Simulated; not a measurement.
# From PBEsol to G0W0: In2S3 (R-3c)

Wanted: the gap of In2S3 (R-3c) with a many-body correction, and the time that it takes.

Method: PBEsol, then G0W0 on it, plane waves, PAW.

## 1. The structure

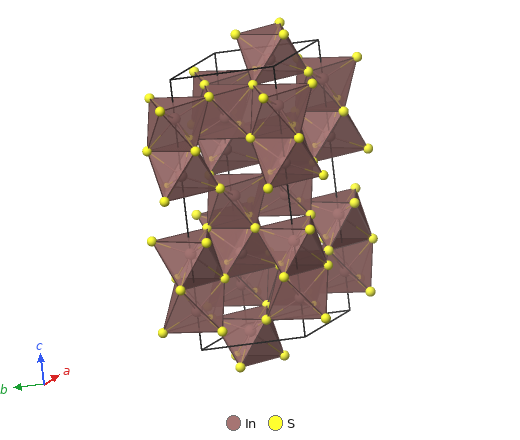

Start, viewed from a free direction; indium brown, sulfur yellow. This picture shows the conventional cell, with its axes. Some periodic images of atoms are drawn too.

Coordinates:

```cif
data_structure
_symmetry_space_group_name_H-M 'R-3c:H'
_symmetry_Int_Tables_number 167
_cell_length_a 6.5610
_cell_length_b 6.5610
_cell_length_c 17.5700
_cell_angle_alpha 90.000
_cell_angle_beta 90.000
_cell_angle_gamma 120.000
_cell_volume 655.00
loop_
_atom_site_label
_atom_site_type_symbol
_atom_site_symmetry_multiplicity
_atom_site_Wyckoff_symbol
_atom_site_fract_x
_atom_site_fract_y
_atom_site_fract_z
_atom_site_occupancy
In1 In 12 c 0.66667 0.33333 0.18882 1
S1 S 18 e 0.63044 0.66667 0.41667 1
```

Geometry: measured cell, ions relaxed with PBEsol. The runs that relaxed it are not among those shown. The default PAW set here is soft_2. Its files were made with PBE.

## 2. Bands along the symmetry lines

Levels along a band path and on the mesh show where this functional puts the band edges.

This step: DFT, PBEsol, plane waves, PAW.

File input.yaml:

```yaml
crystal:
  lattice:
    - [3.2805, 1.8939975581, 5.8566666667]
    - [-3.2805, 1.8939975581, 5.8566666667]
    - [0.0, -3.7879951162, 5.8566666667]
  atoms:
    - { symbol: In, position: [0.3554877276, 0.3554877276, 0.3554877276] }
    - { symbol: In, position: [0.1445122724, 0.1445122724, 0.1445122724] }
    - { symbol: In, position: [0.6445122724, 0.6445122724, 0.6445122724] }
    - { symbol: In, position: [0.8554877276, 0.8554877276, 0.8554877276] }
    - { symbol: S, position: [0.5471086967, 0.9528913033, 0.25] }
    - { symbol: S, position: [0.25, 0.5471086967, 0.9528913033] }
    - { symbol: S, position: [0.9528913033, 0.25, 0.5471086967] }
    - { symbol: S, position: [0.4528913033, 0.0471086967, 0.75] }
    - { symbol: S, position: [0.75, 0.4528913033, 0.0471086967] }
    - { symbol: S, position: [0.0471086967, 0.75, 0.4528913033] }
kpoints:
  mp_grid: { grid: [4, 4, 4] }
  band_path:
    path:
      - [[0.0, 0.0, 0.0], [0.5, 0.5, 0.5], [0.76361186, 0.23638814, 0.5]]
      - [[0.5, -0.23638814, 0.23638814], [0.5, 0.0, 0.0], [0.0, 0.0, 0.0], [0.36819407, -0.36819407, 0.0]]
      - [[0.63180593, 0.0, 0.36819407], [0.5, 0.0, 0.5], [0.0, 0.0, 0.0]]
    npoints: 10
hamiltonian:
  xc: pbesol
scf:
  occupations: { method: fermi_dirac, width: 0.02 }
  n_extra_bands: 7
output:
  eigenvalues: true
  write_density: true
  write_potential: true
  elf: true
  volumetric_format: npy
```

Started as:

```
$ dft run input.yaml --threads 3 --pin off --max-ram 92160MiB --backend cuda --events-out ev --progress --plain --runs-dir out --devices 1 --max-vram 13GiB
```

Numbers of over 12 decimals in the logs are rounded to 6 here.

Output:

```text
scf.n_extra_bands = 7 over 44 filled bands (N_el = 88.0): the run solves 51 bands
GPUs: using 1 of 1 available (devices: 1).
Engine: dft, x86_64-unknown-linux-gnu
Pseudopotentials: kind: paw
Pseudopotential: In, paw, valence charge 13, recommended cutoff 420 eV (normal), In.paw
Pseudopotential: S, paw, valence charge 6, recommended cutoff 420 eV (normal), S.paw
Functional definition: PBEsol
  exchange = pbesol_x
  correlation = pbesol_c
device memory: the entry about to start is reckoned to put 5.5 GiB on a device that reports 66.4 GiB free (of which the cap on the GPU budget leaves the run 13.0 GiB)
GPU FFT provider: cuFFT
GPU libraries: cuBLAS 13.8.2, cuFFT 12.4.0, cuSOLVER 12.3.4
Crystal: 10 atoms, lattice volume = 218.334 Å³
Basis set: ecut = 420 eV, 4243 PW (Γ)
Bands: 51, of which v1, the nominal top of the filled ones, is band 44 counted from 1 (43 counted from 0)
Symmetry: 12 space group operations
Space group: R-3c (ITA 167), of the structure as read, at distance tolerance 6.0e-5 Å
k-points: 13 of 64
Non-local potential: In, projectors of the file, l = 0: 2, l = 1: 2, l = 2: 2, l = 3: 2
Non-local potential: S, projectors of the file, l = 0: 2, l = 1: 2, l = 2: 2
PAW form: soft (Blöchl's): semilocal exchange-correlation on the pseudo side does not see the compensation charge
PAW frozen core: In, regenerated for the run's functional, and the local potential with it (the file was generated under x = pbe(κ = 0.804, μ = 0.219515), c = pbe(β = 0.066725))
PAW frozen core: S, regenerated for the run's functional, and the local potential with it (the file was generated under x = pbe(κ = 0.804, μ = 0.219515), c = pbe(β = 0.066725))
PAW one-centre angular grid: In, 590 points (default); XC on 64 Gauss nodes
PAW one-centre angular grid: S, 110 points (default); XC on 64 Gauss nodes
Initial density: superposition of atomic densities (neutral atoms: chi_scale 0, normalization atom), corrected by the library's trained network
Initial wavefunctions: pseudopotential atomic-orbital guess
GPU buffer pool allocated for 110592 grid points (all kernels)
GPU transforms: local potential and band sums: pruned to the plane-wave sphere, on 48×48×48
Functional: x = pbesol(κ = 0.804, μ = 0.123457), c = pbesol(β = 0.046)
SCF iter   1: F=—  HF=-27416.771005 eV  |F-HF|=—  |Δ(HF+E_count)|=         —  Δρ=5.52e-3  dr2=8.66e-2  ethr=1.77e-3  ⟨swp⟩=8.2  Hψ=2599  notcnv=0
preconditioner: auto → Resta (q_TF=auto, 2.345 Å⁻¹)  ε∞=4.5  [insulator: Δε(μ)=0.499 eV  Ē_g=12.583 eV  σ=0.020 eV  W_gap=1.00  n_scr=58 (ndim 8)  ℏωp=23.6 eV  f_vac=0.018  D(μ)=0.00/eV (n_scr^D=0)  ε∞_Penn≈4.5]
SCF iter   2: F=—  HF=-27416.748121 eV  |F-HF|=—  |Δ(HF+E_count)|=   2.29e-2  Δρ=2.24e-3  dr2=1.33e-2  ethr=9.84e-5  ⟨swp⟩=2.1  Hψ=1031  notcnv=0  defer=36
SCF iter   3: F=—  HF=-27416.744856 eV  |F-HF|=—  |Δ(HF+E_count)|=   3.27e-3  Δρ=4.45e-4  dr2=3.21e-4  ethr=1.51e-5  ⟨swp⟩=3.0  Hψ=1254  notcnv=0  defer=36
SCF iter   4: F=—  HF=-27416.745049 eV  |F-HF|=—  |Δ(HF+E_count)|=   1.93e-4  Δρ=1.24e-4  dr2=3.80e-5  ethr=3.65e-7  ⟨swp⟩=3.0  Hψ=1284  notcnv=0  defer=36
SCF iter   5: F=—  HF=-27416.745155 eV  |F-HF|=—  |Δ(HF+E_count)|=   1.06e-4  Δρ=3.18e-5  dr2=3.00e-6  ethr=4.32e-8  ⟨swp⟩=2.2  Hψ=1058  notcnv=0  defer=36
SCF iter   6: F=—  HF=-27416.745158 eV  |F-HF|=—  |Δ(HF+E_count)|=   2.64e-6  Δρ=6.69e-6  dr2=1.16e-7  ethr=3.41e-9  ⟨swp⟩=3.0  Hψ=1199  notcnv=0  defer=36
SCF iter   7: F=-27416.745158 eV  HF=-27416.745158 eV  |F-HF|=6.97e-9  |Δ(HF+E_count)|=   1.16e-7  Δρ=1.30e-6  dr2=5.99e-9  ethr=1.14e-10  ⟨swp⟩=7.9  Hψ=1824  notcnv=0
SCF 1 converged in 7 iterations: F = -27416.745158 eV  dr2 = 5.99e-9
  greatest PAW one-centre occupation: 0.985 electrons in one spin orbital (limit 2), on the In atom at site 3 (counted from 0), in its partial waves of l = 2
device memory: the entry about to start is reckoned to put 4.1 GiB on a device that reports 56.9 GiB free (of which the cap on the GPU budget leaves the run 13.0 GiB)
NSCF: frozen V_eff on 73 k-points
SCF converged after 7 iterations
Free energy (F): -27416.745158 eV
Harris-Foulkes:  -27416.745158 eV  (|F-HF|=6.97e-9)
Internal energy: -27416.745158 eV  (E = F + TS)
E sigma→0 (E₀):  -27416.745158 eV
Entropy (-TS):   -0.000000 eV (-0.000 meV/atom)
Fermi energy:    7.252206 eV
--- Per-component energies (eV) ---
  E_band       = -158.179180
  E_kinetic    = 1617.359106
  E_local      = -5750.851834  (includes V_loc(G=0)·N_el)
  E_nonlocal   = 1653.487526
  E_hartree    = 2250.904496
  E_xc         = -1427.292896
  E_vxc        = -920.302019  (∫ρ·V_xc dr)
  E_paw        = -19853.650513  (= ΣΔE_a)
  E_vpaw       = -1259.681566  (= ΣTr[D̂ρ^β])
  E_aug_tail   = 0.000113  (compensation charges beyond the density's cutoff)
  E_ewald      = -5908.016460
  E_core_change = 1.315306  (= ΣΔE_core)
  E_smearing   = -0.000000  (= −TS)
  E_closure    = -0.000000  (closes the sum)
  Σ components = -27416.745158   (vs F -27416.745158, Δ=0.00e0)
--- Band table (eV; the first three rows and the last of 13) ---
  k-point 0: bands = [... 40 lower, 6.7340, 6.7340, 6.7829, 6.7829, 7.5091, 9.4150, 9.8498, 11.9439, ... 3 higher]
  k-point 1: bands = [... 40 lower, 6.3491, 6.3550, 6.8106, 6.9479, 9.0315, 9.3317, 10.1870, 10.9872, ... 3 higher]
  k-point 2: bands = [... 40 lower, 6.0271, 6.0271, 6.8279, 6.8279, 9.2685, 9.2685, 10.1824, 10.1824, ... 3 higher]
  k-point 12: bands = [... 40 lower, 6.7175, 6.7175, 6.7175, 6.7175, 9.1865, 9.1865, 10.4578, 10.4578, ... 3 higher]
```

Elapsed: 12 s, on 1 × NVIDIA H100 80GB HBM3 (shared by 6 runs) with 3 threads of AMD EPYC 7R13 (Zen 3), shared host; peak memory 0.95 GiB; 16 s of CPU time.

In the SCF lines HF is the Harris–Foulkes energy and dr2 the Hartree energy of the density residual, in eV; the loop may stop once dr2 is under the threshold and the program's other checks hold. Hψ counts applications of the Hamiltonian.

Numbers from this step:

```
filled bands         : 44
gap                  : 0.4931 eV
valence top at       : k = (0.184, -0.184, 0.000)
conduction bottom at : Γ
least direct gap     : 0.7262 eV
```

Over mesh and path the gap is 0.493 eV, from k = (0.184, -0.184, 0.000) to k = Γ. The least direct gap found is 0.726 eV, at k = Γ.

The electronic bands at the labelled points (eV, zero at the top of the highest nominally filled band):

```csv
point,band 41,band 42,band 43,band 44,band 45,band 46,band 47,band 48
Γ,-0.28,-0.28,-0.23,-0.23,0.49,2.40,2.83,4.93
T,-0.30,-0.30,-0.30,-0.30,2.17,2.17,3.44,3.44
H2,-0.61,-0.61,-0.36,-0.36,2.55,2.55,3.03,3.03
jump to H0,-0.61,-0.61,-0.36,-0.36,2.55,2.55,3.03,3.03
L,-0.99,-0.99,-0.19,-0.19,2.25,2.25,3.17,3.17
Γ,-0.28,-0.28,-0.23,-0.23,0.49,2.40,2.83,4.93
S0,-0.69,-0.50,-0.47,-0.20,2.42,2.50,2.75,3.06
jump to S2,-0.69,-0.50,-0.47,-0.20,2.42,2.50,2.75,3.06
F,-0.92,-0.61,-0.22,-0.17,2.67,2.74,2.80,3.57
Γ,-0.28,-0.28,-0.23,-0.23,0.49,2.40,2.83,4.93
```

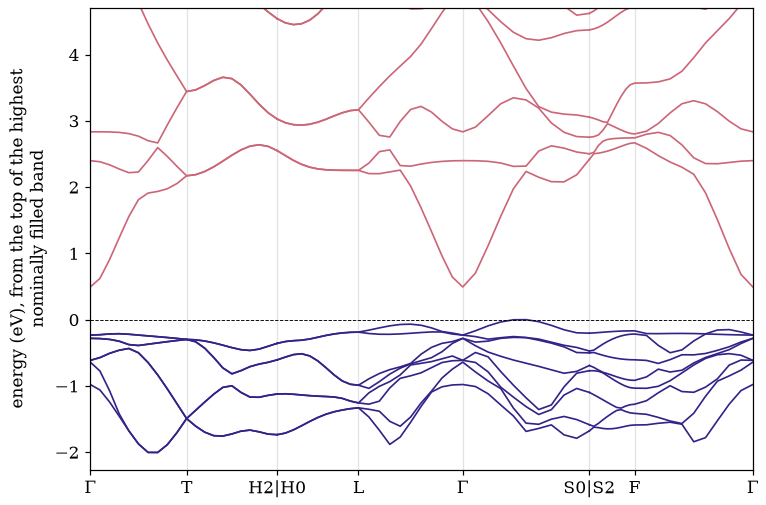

Electronic bands along the path; lines of filled and empty bands in two colours.

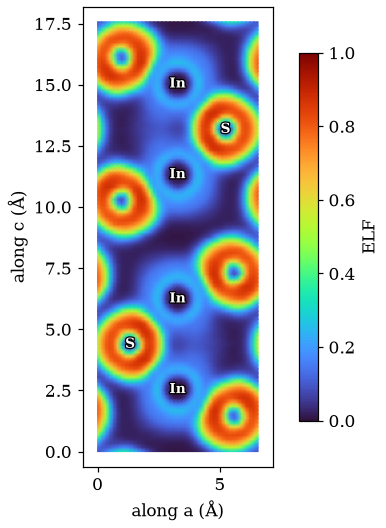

ELF in the ac plane of the conventional cell at fractional y = 0.000, with atoms of In and S within 0.2 Å of it. It is the smooth field of the valence electrons, not physical close to the nuclei. The map starts off the cell's origin, so that atoms lie inside it.

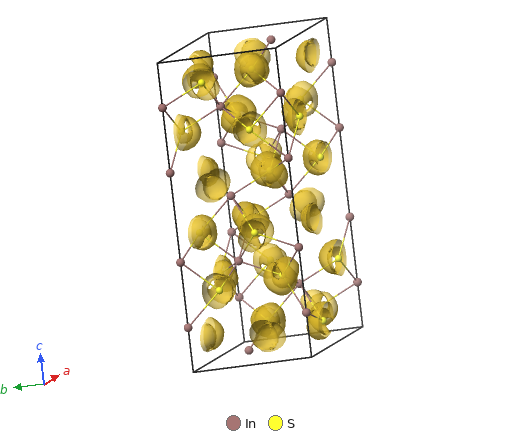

Surface of ELF = 0.81.

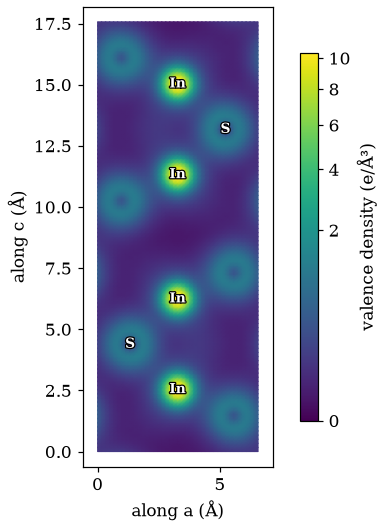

Valence density in the ac plane of the conventional cell at fractional y = 0.000, with atoms of In and S within 0.2 Å of it. It is the smooth field of the valence electrons, not physical close to the nuclei. The map starts off the cell's origin, so that atoms lie inside it. The colour scale is stretched toward low values.

(Part 1 of 3 ends here.)

[Paths, hosts, dates, memory and timing lines, banners, echoed tables and standing remarks are left out of the program output.]

[Logs are printed without paths, hosts, clocks, repeated set-up lines and the standing remarks that a program may print on its own settings, such as how far it seeks lower states.]

[Runs of the session that timed out or met a known fault of the program may be left out.]

[Cells called generated may have been cut or substituted from an entry of the Crystallography Open Database or the Materials Project.]

[Hosts, paths, dates, database ids (printed as entryN), source tags and the programs' standing remarks are cut or masked in the printed files.]

[Where an RPA ε∞ is given, it is that of the G0W0 mesh and is not shown converged in it. Names of k-points follow the symmetry that the program found, which can be lower than the space group named. Band edges on a path are those of the sampled points; other points can move an edge, and change direct to indirect where valleys lie close.]

[Hybrid gaps are those of their k-mesh and are not shown converged in it.]
